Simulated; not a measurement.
# Be: a phonon dispersion with imaginary modes

Be (space group Im3̄m, No. 229), with a = 2.493 Å. The phonons were computed with PBEsol from force constants that density-functional perturbation theory gave on 6 × 6 × 6 wavevectors (a plane-wave cutoff of 420 eV and 24 × 24 × 24 k-points), at the computed lattice constants.

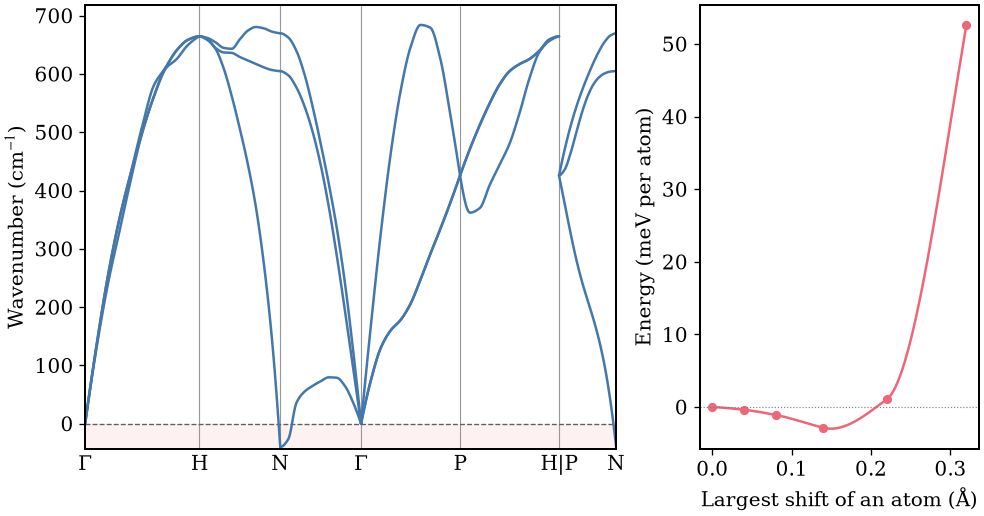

What lies below zero in the plot are imaginary frequencies. One branch dips below zero; the softest mode has 40.0i cm⁻¹, at N. A static lattice of this kind isn't a minimum of the energy with PBEsol: displacing the atoms along the softest mode lowers it. The right-hand panel shows the energy as the atoms are moved along this pattern in the fixed cell: it falls to −2.9 meV per atom at a shift of about 0.14 Å and then rises again, one side of a double well. Whether the structure survives at higher temperature isn't settled by this: that takes anharmonic calculations.

Be normally takes another structure (P6₃/mmc).

Run time: 1.8 min on 4 threads of Arm Neoverse V2, shared host (DFPT phonons, PBEsol, Be, 1 atom, k-mesh 24×24×24, cutoff 420 eV, q-mesh 6×6×6).
